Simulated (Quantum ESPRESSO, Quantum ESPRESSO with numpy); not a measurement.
## MoSe2: gap against V/V0, fitted and tested on a withheld row

The database entry behind the starting cell has ideal inner coordinates that were not refined, so it need not match the best structure at ambient conditions.

System: MoSe2, 2 Mo and 4 Se in the cell, space group P6_3/mmc. Cell as run: a = 3.267, b = 3.267, c = 13.106 Å, angles 90.0, 90.0, 120.0°, 6 atoms. From the study “MoSe2: band edges against volume”.

Method: DFT PBEsol, scalar-relativistic, plane waves, GBRV ultrasoft pseudopotentials (Quantum ESPRESSO 7.5). Settings shared by all rows: cutoff 40 Ry, 9×9×2 k-mesh. A parabola through the 5 volumes nearest rest with the conduction minimum at Γ–K gives dE_g/dlnV = 4.40 eV at V/V0 = 1, and the pressures give a bulk modulus of 25 GPa there, so the gap moves by -173 meV/GPa. Semilocal functionals usually give gaps that are too small, and light masses that are too light along with them. Spin–orbit coupling is left out, which can shift and split bands of the heavier elements. If the crystal is layered, the relaxed spacing and all that follows from it lack the dispersion forces that bind the layers.

The table, with one value held back:

| V/V0 | gap (eV) |
| --- | --- |
| 0.88 | 0.3657 |
| 0.91 | 0.4916 |
| 0.94 | 0.6165 |
| 0.96 | ? |
| 0.98 | 0.7866 |
| 1 | 0.8744 |
| 1.02 | 0.9629 |
| 1.04 | 1.0520 |
| 1.06 | 1.1405 |

**Question.** What gap should the row at V/V0 = 0.96 hold? Fit a suitable law to the other rows.

**Law.** While the same band edges bound the gap, it moves smoothly with the deformation; a parabola in u = ln(V/0.98) holds the slope and its change. In symbols, E_g = c0 + c1 u + c2 u², with gap in eV.

**Fit.** Least squares on 8 rows gives c0 = 0.787771, c1 = 4.24972 and c2 = 3.13296.

| V/V0 | u | computed | fit | computed − fit |
| --- | --- | --- | --- | --- |
| 0.88 | -0.10763 | 0.3657 | 0.36666 | -0.00096 |
| 0.91 | -0.074108 | 0.4916 | 0.49004 | 0.00156 |
| 0.94 | -0.041673 | 0.6165 | 0.61611 | 0.00039 |
| 0.98 | 0 | 0.7866 | 0.78777 | -0.00117 |
| 1 | 0.020203 | 0.8744 | 0.87491 | -0.00051 |
| 1.02 | 0.040005 | 0.9629 | 0.96280 | 0.00010 |
| 1.04 | 0.059423 | 1.0520 | 1.05137 | 0.00063 |
| 1.06 | 0.078472 | 1.1405 | 1.14055 | -0.00005 |

The slope at u = 0 is 4.25 eV per unit of ln V, the volume deformation potential of the gap.

**Prediction.** At V/V0 = 0.96, u = -0.020619, so the law predicts 0.70148 eV. The computed value is 0.7008 eV, 0.00068 below the prediction (0.1 % of it). The row lies between fitted rows, so this is an interpolation. The miss is about equal to the rms residual of the fit, 0.00083.

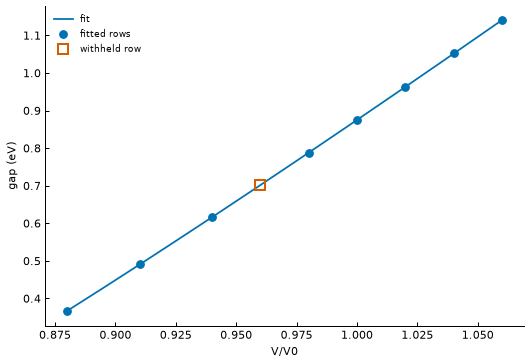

The rows, the fitted law and the withheld row.

Measured cost of this study's runs, whether or not they are used above (Quantum ESPRESSO's pw.x, PBEsol, MoSe2, 6 atoms, cutoff 40 Ry), all on 4 MPI ranks of Arm Neoverse V1, shared host:

| run | k-mesh | dense mesh | runs | wall time |
| --- | --- | --- | --- | --- |
| SCF | 6×6×2 | – | 1 | 12 s |
| cell relaxation | 9×9×2 | – | 10 | 47 s to 4.1 min each |
| SCF | 9×9×2 | – | 1 | 29 s |
| states at fixed density | 12×12×4 | 12×12×4 | 8 | 45 to 54 s each |
| bands at fixed density | – | – | 32 | 15 s to 3 min each |
| states at fixed density | 18×18×4 | 18×18×4 | 1 | 82 s |

Each time is that of one step. Some steps read the files of earlier runs, which need not all be listed here.

[Hosts, paths, dates, database ids (printed as entryN), source tags and the programs' standing remarks are cut or masked in the printed files.]
